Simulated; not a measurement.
# CuO+ (singlet): PBE, r2SCAN, PBE0, B3LYP, wB97M-V, HSE06, B2PLYP, RPA-PBE over vertical gaps between states, def2-SVP

How well do these functionals follow the top wave-function level for CuO+ (singlet) over vertical gaps between states?

Computed with an electronic-structure code, Gaussian basis. Level: def2-SVP, all electrons in the functionals, frozen cores in the correlation of double hybrids and RPA.

The runs, in order: PBE, r2SCAN, PBE0, B3LYP, wB97M-V, HSE06, B2PLYP, RPA-PBE, at charge 1, singlet; charge 1, triplet.

3 further runs of the same task are left out: 2 for a known fault of the program, 1 set aside as unsound or not needed.

## 1. What is computed

The geometry is a PBE0/def2-TZVP stationary point (not a proven minimum).

2 atoms, charge 1, spin multiplicity 1.

Atoms are counted from 1 here; the program's logs count them from 0.

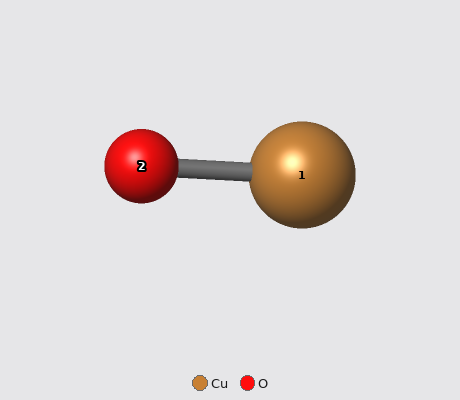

The structure; copper orange, oxygen red; atoms are numbered from 1 in the order of the file.

No dispersion term is added; wB97M-V holds VV10 nonlocal correlation. B3LYP takes the VWN-RPA correlation. HSE06 is the plane-wave form.

The geometry shown and the zero of energy belong to the point charge 1, singlet. The yardstick, UCCSD(T), and other wave-function levels (R restricted, U unrestricted, valence and pair active spaces) come from earlier runs.

## 2. PBE, charge 1, singlet

in.yaml reads:

```yaml
crystal:
  periodic: [false, false, false]
  atoms:
    - {symbol: Cu, position_ang: [0.000000, 0.000000, 0.000000]}
    - {symbol: O, position_ang: [0.000000, 0.000000, 1.727400]}
basis:
  gaussian: {orbitals: def2-SVP}
total_charge: 1
magnetization: {spin_polarized: true, initial_magnetization: 0}
hamiltonian: {xc: {name: PBE}}
output: {orbitals: {seedname: orbitals}}
```

On the command line:

```bash
> dft run in.yaml --threads 1 --pin off --events-out ev --progress --plain --max-ram 2560MiB --backend cpu
```

Log:

```text
Functional definition: PBE
  name "PBE"
  cite "Perdew, Burke & Ernzerhof, Phys. Rev. Lett. 77, 3865 (1996) doi:10.1103/PhysRevLett.77.3865"
  parent pbe
  parameter kappa = 0.804
  parameter beta = 0.06672455060314922
  exchange = pbe_x(kappa = kappa, mu = beta*pi^2/3)
  correlation = pbe_c(beta = beta)
527 factors; their error is unknown
mean field evaluation 1: about -46638.3842 eV, gradient 7.3e1 eV
mean field evaluation 2: about -45946.9638 eV, gradient 1.5e2 eV
mean field evaluation 4: about -46603.1941 eV, gradient 1.1e2 eV
mean field evaluation 8: about -46657.2232 eV, gradient 1.0e-1 eV
mean field evaluation 16: about -46657.3866 eV, gradient 1.2e0 eV
mean field evaluation 32: about -46657.9602 eV, gradient 1.6e0 eV
mean field evaluation 64: about -46652.9731 eV, gradient 4.3e1 eV
mean field evaluation 96: about -46658.4586 eV, gradient 6.8e0 eV
mean field evaluation 128: about -46656.4044 eV, gradient 5.2e-4 eV
mean field evaluation 160: about -46656.4541 eV, gradient 1.3e0 eV
mean field evaluation 192: about -46656.0257 eV, gradient 8.1e0 eV
mean field -46658.62936731 eV, -1714.6730028936 hartree, gradient 1.1e-5 eV, S^2 1.002019; 16 other end points of the search recorded, 0 dependent functions left out
reference -46658.62944305 eV, -1714.6730056772 hartree; 18, 18 occupied and 27, 27 virtual orbitals, 527 factors
Total energy: -46658.62944305 eV, -1714.6730056772 hartree
```

It took 12 s on 1 thread of AMD EPYC 7R13, shared host.

From the report: ⟨S²⟩ of the determinant 1.002 (pure singlet: 0.00). The determinant is far from a pure spin state, so its energy mixes those of several spin states (harmless only where they are near-degenerate, as at dissociation).

## 3. PBE, charge 1, triplet

Edit in.yaml of step 2 so:

```diff
@@ -8,3 +8,3 @@
 total_charge: 1
-magnetization: {spin_polarized: true, initial_magnetization: 0}
+magnetization: {spin_polarized: true, initial_magnetization: 2}
 hamiltonian: {xc: {name: PBE}}
```

Launched as before.

Log:

```text
Functional definition: PBE
  name "PBE"
  cite "Perdew, Burke & Ernzerhof, Phys. Rev. Lett. 77, 3865 (1996) doi:10.1103/PhysRevLett.77.3865"
  parent pbe
  parameter kappa = 0.804
  parameter beta = 0.06672455060314922
  exchange = pbe_x(kappa = kappa, mu = beta*pi^2/3)
  correlation = pbe_c(beta = beta)
527 factors; their error is unknown
mean field evaluation 1: about -46641.4086 eV, gradient 7.2e1 eV
mean field evaluation 2: about -45986.6439 eV, gradient 1.8e2 eV
mean field evaluation 4: about -46643.1563 eV, gradient 6.8e1 eV
mean field evaluation 8: about -46643.1560 eV, gradient 6.8e1 eV
mean field evaluation 16: about -46659.1206 eV, gradient 1.3e-5 eV
mean field evaluation 32: about -46658.5421 eV, gradient 2.0e-5 eV
mean field -46659.12056273 eV, -1714.6910539924 hartree, gradient 2.1e-5 eV, S^2 2.008426; 5 other end points of the search recorded, 0 dependent functions left out
reference -46659.12063993 eV, -1714.6910568295 hartree; 19, 17 occupied and 26, 28 virtual orbitals, 527 factors
Total energy: -46659.12063993 eV, -1714.6910568295 hartree
```

Run time: 3.7 s. Hardware: 1 thread of AMD EPYC 7R13, shared host.

From the report: ⟨S²⟩ of the determinant 2.008 (pure triplet: 2.00).

From charge 1, singlet: -11.3 kcal/mol.

## 4. r2SCAN, charge 1, singlet

in.yaml reads:

```yaml
crystal:
  periodic: [false, false, false]
  atoms:
    - {symbol: Cu, position_ang: [0.000000, 0.000000, 0.000000]}
    - {symbol: O, position_ang: [0.000000, 0.000000, 1.727400]}
basis:
  gaussian: {orbitals: def2-SVP}
total_charge: 1
magnetization: {spin_polarized: true, initial_magnetization: 0}
hamiltonian: {xc: {name: r2SCAN}}
output: {forces: true}
```

Launched as before.

Log, shortened:

```text
Functional definition: r2SCAN
  name "r2SCAN"
  cite "Furness, Kaplan, Ning, Perdew & Sun, J. Phys. Chem. Lett. 11, 8208 (2020) doi:10.1021/acs.jpclett.0c02405"
  cite "Furness, Kaplan, Ning, Perdew & Sun, J. Phys. Chem. Lett. 11, 9248 (2020) doi:10.1021/acs.jpclett.0c03077"
  parent r2scan
[...]
527 factors; their error is unknown
[...]
mean field -46666.15292351 eV, -1714.9494884844 hartree, gradient 2.1e-5 eV, S^2 1.004746; 19 other end points of the search recorded, 0 dependent functions left out
[...]
reference -46666.15298177 eV, -1714.9494906254 hartree; 18, 18 occupied and 27, 27 virtual orbitals, 527 factors
Total energy: -46666.15298177 eV, -1714.9494906254 hartree
Atom 0 at     0.000000     0.000000     0.000000 Å, force    -0.000000     0.000000    -0.859126 eV/Å
Atom 1 at     0.000000     0.000000     1.727400 Å, force     0.000000    -0.000000     0.859126 eV/Å
Dipole moment:    -0.000000     0.000000    -0.657988 e Å
```

Wall time 25 s (1 thread of AMD EPYC 7R13, shared host).

From the report: ⟨S²⟩ of the determinant 1.005 (pure singlet: 0.00). The determinant is far from a pure spin state, so its energy mixes those of several spin states (harmless only where they are near-degenerate, as at dissociation).

## 5. r2SCAN, charge 1, triplet

Edit in.yaml of step 4 so:

```diff
@@ -8,3 +8,3 @@
 total_charge: 1
-magnetization: {spin_polarized: true, initial_magnetization: 0}
+magnetization: {spin_polarized: true, initial_magnetization: 2}
 hamiltonian: {xc: {name: r2SCAN}}
```

Same command.

Log, shortened:

```text
Functional definition: r2SCAN
  name "r2SCAN"
  cite "Furness, Kaplan, Ning, Perdew & Sun, J. Phys. Chem. Lett. 11, 8208 (2020) doi:10.1021/acs.jpclett.0c02405"
  cite "Furness, Kaplan, Ning, Perdew & Sun, J. Phys. Chem. Lett. 11, 9248 (2020) doi:10.1021/acs.jpclett.0c03077"
  parent r2scan
[...]
527 factors; their error is unknown
[...]
mean field -46666.67345483 eV, -1714.9686176576 hartree, gradient 6.7e-6 eV, S^2 2.014176; 5 other end points of the search recorded, 0 dependent functions left out
[...]
reference -46666.67351346 eV, -1714.9686198121 hartree; 19, 17 occupied and 26, 28 virtual orbitals, 527 factors
Total energy: -46666.67351346 eV, -1714.9686198121 hartree
Atom 0 at     0.000000     0.000000     0.000000 Å, force     0.000000    -0.000000    -1.059549 eV/Å
Atom 1 at     0.000000     0.000000     1.727400 Å, force    -0.000000     0.000000     1.059549 eV/Å
Dipole moment:    -0.000000     0.000000    -0.626217 e Å
```

Wall time 6 s (1 thread of AMD EPYC 7R13, shared host).

From the report: ⟨S²⟩ of the determinant 2.014 (pure triplet: 2.00).

From charge 1, singlet: -12.0 kcal/mol.

## 6. PBE0, charge 1, singlet

in.yaml reads:

```yaml
crystal:
  periodic: [false, false, false]
  atoms:
    - {symbol: Cu, position_ang: [0.000000, 0.000000, 0.000000]}
    - {symbol: O, position_ang: [0.000000, 0.000000, 1.727400]}
basis:
  gaussian: {orbitals: def2-SVP}
total_charge: 1
magnetization: {spin_polarized: true, initial_magnetization: 0}
hamiltonian: {xc: {name: PBE0}}
output: {forces: true, orbitals: {seedname: orbitals}}
```

Same command.

Log, shortened:

```text
Functional definition: PBE0
  name "PBE0"
  cite "Adamo & Barone, J. Chem. Phys. 110, 6158 (1999) doi:10.1063/1.478522"
  cite "Perdew, Burke & Ernzerhof, Phys. Rev. Lett. 77, 3865 (1996) doi:10.1103/PhysRevLett.77.3865"
  parent pbe
[...]
474 factors; integrals over basis functions are off by at most 7.8e-4 eV
[...]
mean field -46658.49172918 eV, -1714.6679447857 hartree, gradient 1.0e-5 eV, S^2 1.005233; 14 other end points of the search recorded, 0 dependent functions left out
[...]
reference -46658.49179908 eV, -1714.6679473546 hartree; 18, 18 occupied and 27, 27 virtual orbitals, 474 factors
Total energy: -46658.49179908 eV, -1714.6679473546 hartree
Atom 0 at     0.000000     0.000000     0.000000 Å, force    -0.000000     0.000000    -1.316639 eV/Å
Atom 1 at     0.000000     0.000000     1.727400 Å, force    -0.000000    -0.000000     1.316639 eV/Å
Dipole moment:    -0.000000     0.000000    -0.598067 e Å
```

Wall time 9.5 s (1 thread of AMD EPYC 7R13, shared host).

From the report: ⟨S²⟩ of the determinant 1.005 (pure singlet: 0.00). The determinant is far from a pure spin state, so its energy mixes those of several spin states (harmless only where they are near-degenerate, as at dissociation).

Orbitals, density, ELF and potential are computed afterwards from the orbital file.

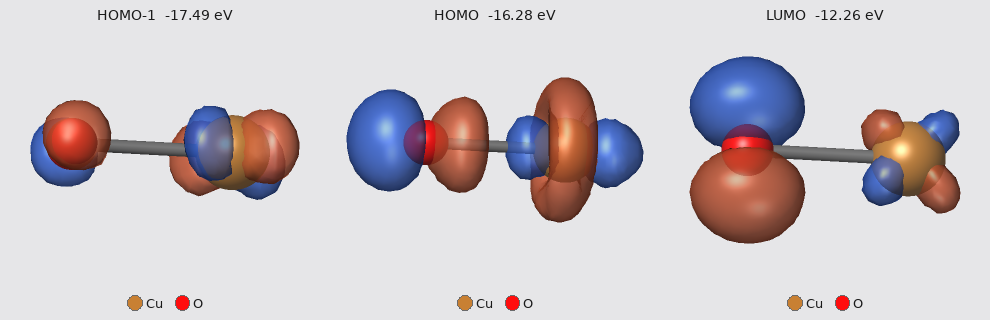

Frontier orbitals at PBE0/def2-SVP (alpha spin); each surface holds 70 % of the orbital's density, blue and red mark the sign.

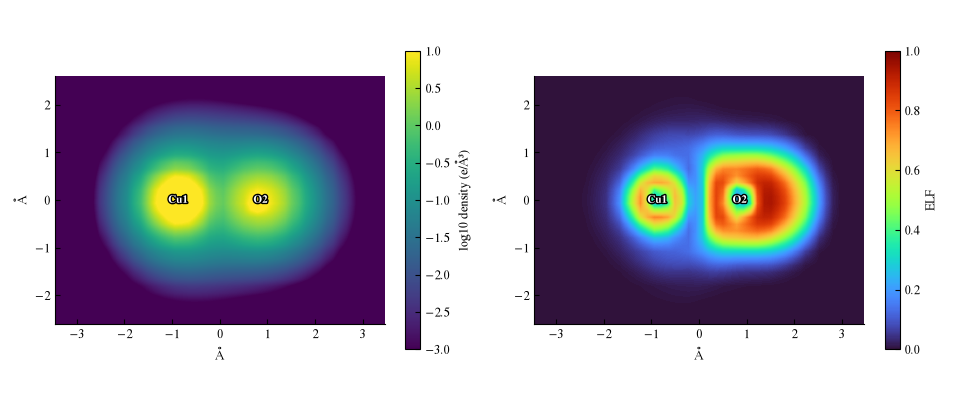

Density (left) and ELF (right) in a plane through or near 2 of the atoms.

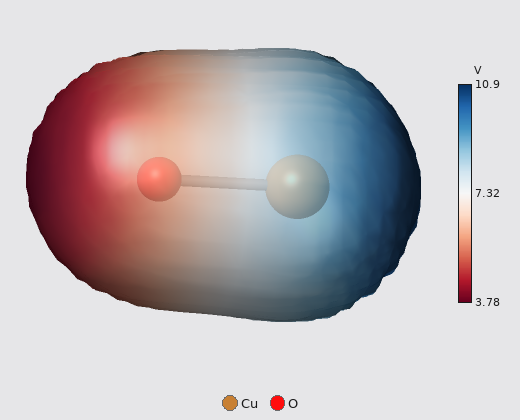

The potential that a unit positive charge feels on the 0.002 e/bohr³ surface, from 3.78 V near O2 to 10.87 V near Cu1.

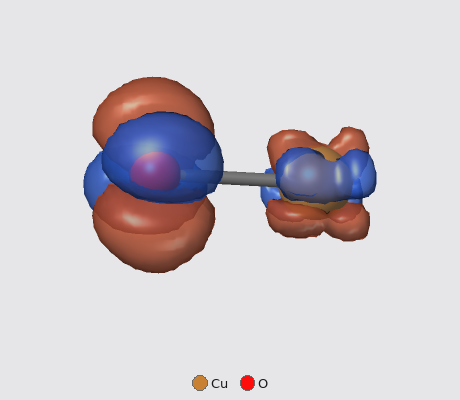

Spin density at ±0.08 e/Å³ (alpha excess blue, beta excess red).

## 7. PBE0, charge 1, triplet

Edit in.yaml of step 6 so:

```diff
@@ -8,3 +8,3 @@
 total_charge: 1
-magnetization: {spin_polarized: true, initial_magnetization: 0}
+magnetization: {spin_polarized: true, initial_magnetization: 2}
 hamiltonian: {xc: {name: PBE0}}
```

The command is unchanged.

Log, shortened:

```text
Functional definition: PBE0
  name "PBE0"
  cite "Adamo & Barone, J. Chem. Phys. 110, 6158 (1999) doi:10.1063/1.478522"
  cite "Perdew, Burke & Ernzerhof, Phys. Rev. Lett. 77, 3865 (1996) doi:10.1103/PhysRevLett.77.3865"
  parent pbe
[...]
474 factors; integrals over basis functions are off by at most 7.8e-4 eV
[...]
mean field -46659.09663167 eV, -1714.6901745423 hartree, gradient 1.4e-5 eV, S^2 2.011599; 2 other end points of the search recorded, 0 dependent functions left out
[...]
reference -46659.09670338 eV, -1714.6901771777 hartree; 19, 17 occupied and 26, 28 virtual orbitals, 474 factors
Total energy: -46659.09670338 eV, -1714.6901771777 hartree
Atom 0 at     0.000000     0.000000     0.000000 Å, force    -0.000000    -0.000000    -1.653219 eV/Å
Atom 1 at     0.000000     0.000000     1.727400 Å, force     0.000000     0.000000     1.653219 eV/Å
Dipole moment:    -0.000000     0.000000    -0.553314 e Å
```

Run time: 2 s. Hardware: 1 thread of AMD EPYC 7R13, shared host.

From the report: ⟨S²⟩ of the determinant 2.012 (pure triplet: 2.00).

From charge 1, singlet: -13.9 kcal/mol.

## 8. B3LYP, charge 1, singlet

in.yaml reads:

```yaml
crystal:
  periodic: [false, false, false]
  atoms:
    - {symbol: Cu, position_ang: [0.000000, 0.000000, 0.000000]}
    - {symbol: O, position_ang: [0.000000, 0.000000, 1.727400]}
basis:
  gaussian: {orbitals: def2-SVP}
total_charge: 1
magnetization: {spin_polarized: true, initial_magnetization: 0}
hamiltonian: {xc: {name: B3LYP}}
```

Same command.

Log, shortened:

```text
Functional definition: B3LYP
  name "B3LYP"
  cite "Stephens, Devlin, Chabalowski & Frisch, J. Phys. Chem. 98, 11623 (1994) doi:10.1021/j100096a001"
  cite "Becke, Phys. Rev. A 38, 3098 (1988) doi:10.1103/PhysRevA.38.3098"
  cite "Lee, Yang & Parr, Phys. Rev. B 37, 785 (1988) doi:10.1103/PhysRevB.37.785"
  cite "Vosko, Wilk & Nusair, Can. J. Phys. 58, 1200 (1980) doi:10.1139/p80-159"
[...]
474 factors; integrals over basis functions are off by at most 7.8e-4 eV
[...]
mean field -46668.50695165 eV, -1715.0359974229 hartree, gradient 2.3e-5 eV, S^2 1.004366; 13 other end points of the search recorded, 0 dependent functions left out
reference -46668.50724377 eV, -1715.0360081583 hartree; 18, 18 occupied and 27, 27 virtual orbitals, 474 factors
Total energy: -46668.50724377 eV, -1715.0360081583 hartree
```

It took 8 s on 1 thread of AMD EPYC 7R13, shared host.

From the report: ⟨S²⟩ of the determinant 1.004 (pure singlet: 0.00). The determinant is far from a pure spin state, so its energy mixes those of several spin states (harmless only where they are near-degenerate, as at dissociation).

## 9. B3LYP, charge 1, triplet

Edit in.yaml of step 8 so:

```diff
@@ -8,3 +8,3 @@
 total_charge: 1
-magnetization: {spin_polarized: true, initial_magnetization: 0}
+magnetization: {spin_polarized: true, initial_magnetization: 2}
 hamiltonian: {xc: {name: B3LYP}}
```

Same command.

Log, shortened:

```text
Functional definition: B3LYP
  name "B3LYP"
  cite "Stephens, Devlin, Chabalowski & Frisch, J. Phys. Chem. 98, 11623 (1994) doi:10.1021/j100096a001"
  cite "Becke, Phys. Rev. A 38, 3098 (1988) doi:10.1103/PhysRevA.38.3098"
  cite "Lee, Yang & Parr, Phys. Rev. B 37, 785 (1988) doi:10.1103/PhysRevB.37.785"
  cite "Vosko, Wilk & Nusair, Can. J. Phys. 58, 1200 (1980) doi:10.1139/p80-159"
[...]
474 factors; integrals over basis functions are off by at most 7.8e-4 eV
[...]
mean field -46669.07261020 eV, -1715.0567849914 hartree, gradient 1.2e-5 eV, S^2 2.011218; 1 other end points of the search recorded, 0 dependent functions left out
reference -46669.07290243 eV, -1715.0567957306 hartree; 19, 17 occupied and 26, 28 virtual orbitals, 474 factors
Total energy: -46669.07290243 eV, -1715.0567957306 hartree
```

Run time: 1.5 s. Hardware: 1 thread of AMD EPYC 7R13, shared host.

From the report: ⟨S²⟩ of the determinant 2.011 (pure triplet: 2.00).

From charge 1, singlet: -13.0 kcal/mol.

## 10. wB97M-V, charge 1, singlet

Edit in.yaml of step 9 so:

```diff
@@ -8,3 +8,4 @@
 total_charge: 1
-magnetization: {spin_polarized: true, initial_magnetization: 2}
-hamiltonian: {xc: {name: B3LYP}}
+magnetization: {spin_polarized: true, initial_magnetization: 0}
+hamiltonian: {xc: {name: wB97M-V}}
+output: {forces: true, orbitals: {seedname: orbitals}}
```

The command is unchanged.

Log, shortened:

```text
Functional definition: wB97M-V
  name "wB97M-V"
  cite "Mardirossian & Head-Gordon, J. Chem. Phys. 144, 214110 (2016) doi:10.1063/1.4952647"
  cite "Becke, J. Chem. Phys. 107, 8554 (1997) doi:10.1063/1.475007"
  cite "Vydrov & Van Voorhis, J. Chem. Phys. 133, 244103 (2010) doi:10.1063/1.3521275"
  # Of w^i u^j: cxij and so on, Table III.
[...]
  gx(w, u) = 1 - cx + cx01*u + cx10*w
  gss(w, u) = css00 + css04*u^4 + css10*w + css20*w^2 + css43*w^4*u^3
  gos(w, u) = cos00 + cos10*w + (cos20 + cos21*u)*w^2 + (cos60 + cos61*u)*w^6
[...]
      + integral(e_c_pw_mod_opposite_spin*gos(b97_w_opposite, b97_u_opposite)) + vv10(b, c)
474 factors; integrals over basis functions are off by at most 7.8e-4 eV
76 factors; integrals over basis functions are off by at most 1.4e-4 eV
[...]
mean field -46664.15387647 eV, -1714.8760248608 hartree, gradient 8.7e-6 eV, S^2 1.004601; 15 other end points of the search recorded, 0 dependent functions left out
[...]
reference -46664.15398733 eV, -1714.8760289349 hartree; 18, 18 occupied and 27, 27 virtual orbitals, 474 factors
Total energy: -46664.15398733 eV, -1714.8760289349 hartree
Atom 0 at     0.000000     0.000000     0.000000 Å, force     0.000000    -0.000000    -1.224173 eV/Å
Atom 1 at     0.000000     0.000000     1.727400 Å, force    -0.000000     0.000000     1.224173 eV/Å
Dipole moment:    -0.000000     0.000000    -0.599878 e Å
```

It took 36 s on 1 thread of AMD EPYC 7R13, shared host; peak memory 0.25 GiB.

From the report: ⟨S²⟩ of the determinant 1.005 (pure singlet: 0.00). The determinant is far from a pure spin state, so its energy mixes those of several spin states (harmless only where they are near-degenerate, as at dissociation).

## 11. wB97M-V, charge 1, triplet

Edit in.yaml of step 10 so:

```diff
@@ -8,3 +8,3 @@
 total_charge: 1
-magnetization: {spin_polarized: true, initial_magnetization: 0}
+magnetization: {spin_polarized: true, initial_magnetization: 2}
 hamiltonian: {xc: {name: wB97M-V}}
```

The command is unchanged.

Log, shortened:

```text
Functional definition: wB97M-V
  name "wB97M-V"
  cite "Mardirossian & Head-Gordon, J. Chem. Phys. 144, 214110 (2016) doi:10.1063/1.4952647"
  cite "Becke, J. Chem. Phys. 107, 8554 (1997) doi:10.1063/1.475007"
  cite "Vydrov & Van Voorhis, J. Chem. Phys. 133, 244103 (2010) doi:10.1063/1.3521275"
  # Of w^i u^j: cxij and so on, Table III.
[...]
  gx(w, u) = 1 - cx + cx01*u + cx10*w
  gss(w, u) = css00 + css04*u^4 + css10*w + css20*w^2 + css43*w^4*u^3
  gos(w, u) = cos00 + cos10*w + (cos20 + cos21*u)*w^2 + (cos60 + cos61*u)*w^6
[...]
      + integral(e_c_pw_mod_opposite_spin*gos(b97_w_opposite, b97_u_opposite)) + vv10(b, c)
474 factors; integrals over basis functions are off by at most 7.8e-4 eV
76 factors; integrals over basis functions are off by at most 1.4e-4 eV
[...]
mean field -46664.88694975 eV, -1714.9029648067 hartree, gradient 1.2e-5 eV, S^2 2.012662; 1 other end points of the search recorded, 0 dependent functions left out
[...]
reference -46664.88706280 eV, -1714.9029689615 hartree; 19, 17 occupied and 26, 28 virtual orbitals, 474 factors
Total energy: -46664.88706280 eV, -1714.9029689615 hartree
Atom 0 at     0.000000     0.000000     0.000000 Å, force     0.000000     0.000000    -1.676082 eV/Å
Atom 1 at     0.000000     0.000000     1.727400 Å, force    -0.000000    -0.000000     1.676082 eV/Å
Dipole moment:    -0.000000     0.000000    -0.544657 e Å
```

It took 6.5 s on 1 thread of AMD EPYC 7R13, shared host.

From the report: ⟨S²⟩ of the determinant 2.013 (pure triplet: 2.00).

From charge 1, singlet: -16.9 kcal/mol.

## 12. HSE06, charge 1, singlet

in.yaml reads:

```yaml
crystal:
  periodic: [false, false, false]
  atoms:
    - {symbol: Cu, position_ang: [0.000000, 0.000000, 0.000000]}
    - {symbol: O, position_ang: [0.000000, 0.000000, 1.727400]}
basis:
  gaussian: {orbitals: def2-SVP}
total_charge: 1
magnetization: {spin_polarized: true, initial_magnetization: 0}
hamiltonian: {xc: {name: HSE06}}
```

The command is unchanged.

Log, shortened:

```text
Functional definition: HSE06
  name "HSE06"
  cite "Heyd, Scuseria & Ernzerhof, J. Chem. Phys. 118, 8207 (2003) doi:10.1063/1.1564060"
  cite "Krukau, Vydrov, Izmaylov & Scuseria, J. Chem. Phys. 125, 224106 (2006) doi:10.1063/1.2404663"
  cite "Heyd & Scuseria, J. Chem. Phys. 120, 7274 (2004) doi:10.1063/1.1668634"
  cite "Ernzerhof & Perdew, J. Chem. Phys. 109, 3313 (1998) doi:10.1063/1.476928"
  cite "Perdew, Burke & Ernzerhof, Phys. Rev. Lett. 77, 3865 (1996) doi:10.1103/PhysRevLett.77.3865"
  parent pbe
[...]
  # The whole range is PBE's own exchange, as in plane waves. The composition of these papers is wPBEh.
[...]
474 factors; integrals over basis functions are off by at most 7.8e-4 eV
36 factors; integrals over basis functions are off by at most 2.6e-6 eV
[...]
mean field -46658.33805411 eV, -1714.6622973313 hartree, gradient 3.8e-6 eV, S^2 1.005170; 14 other end points of the search recorded, 0 dependent functions left out
reference -46658.33814741 eV, -1714.6623007598 hartree; 18, 18 occupied and 27, 27 virtual orbitals, 474 factors
Total energy: -46658.33814741 eV, -1714.6623007598 hartree
```

It took 14 s on 1 thread of AMD EPYC 7R13, shared host.

From the report: ⟨S²⟩ of the determinant 1.005 (pure singlet: 0.00). The determinant is far from a pure spin state, so its energy mixes those of several spin states (harmless only where they are near-degenerate, as at dissociation).

## 13. HSE06, charge 1, triplet

Edit in.yaml of step 12 so:

```diff
@@ -8,3 +8,3 @@
 total_charge: 1
-magnetization: {spin_polarized: true, initial_magnetization: 0}
+magnetization: {spin_polarized: true, initial_magnetization: 2}
 hamiltonian: {xc: {name: HSE06}}
```

The command is unchanged.

Log, shortened:

```text
Functional definition: HSE06
  name "HSE06"
  cite "Heyd, Scuseria & Ernzerhof, J. Chem. Phys. 118, 8207 (2003) doi:10.1063/1.1564060"
  cite "Krukau, Vydrov, Izmaylov & Scuseria, J. Chem. Phys. 125, 224106 (2006) doi:10.1063/1.2404663"
  cite "Heyd & Scuseria, J. Chem. Phys. 120, 7274 (2004) doi:10.1063/1.1668634"
  cite "Ernzerhof & Perdew, J. Chem. Phys. 109, 3313 (1998) doi:10.1063/1.476928"
  cite "Perdew, Burke & Ernzerhof, Phys. Rev. Lett. 77, 3865 (1996) doi:10.1103/PhysRevLett.77.3865"
  parent pbe
[...]
  # The whole range is PBE's own exchange, as in plane waves. The composition of these papers is wPBEh.
[...]
474 factors; integrals over basis functions are off by at most 7.8e-4 eV
36 factors; integrals over basis functions are off by at most 2.6e-6 eV
[...]
mean field -46658.94442951 eV, -1714.6845812160 hartree, gradient 5.7e-6 eV, S^2 2.011648; 2 other end points of the search recorded, 0 dependent functions left out
reference -46658.94452522 eV, -1714.6845847334 hartree; 19, 17 occupied and 26, 28 virtual orbitals, 474 factors
Total energy: -46658.94452522 eV, -1714.6845847334 hartree
```

Run time: 1.9 s. Hardware: 1 thread of AMD EPYC 7R13, shared host.

From the report: ⟨S²⟩ of the determinant 2.012 (pure triplet: 2.00).

From charge 1, singlet: -14.0 kcal/mol.

(Continued in part 2 of 2.)
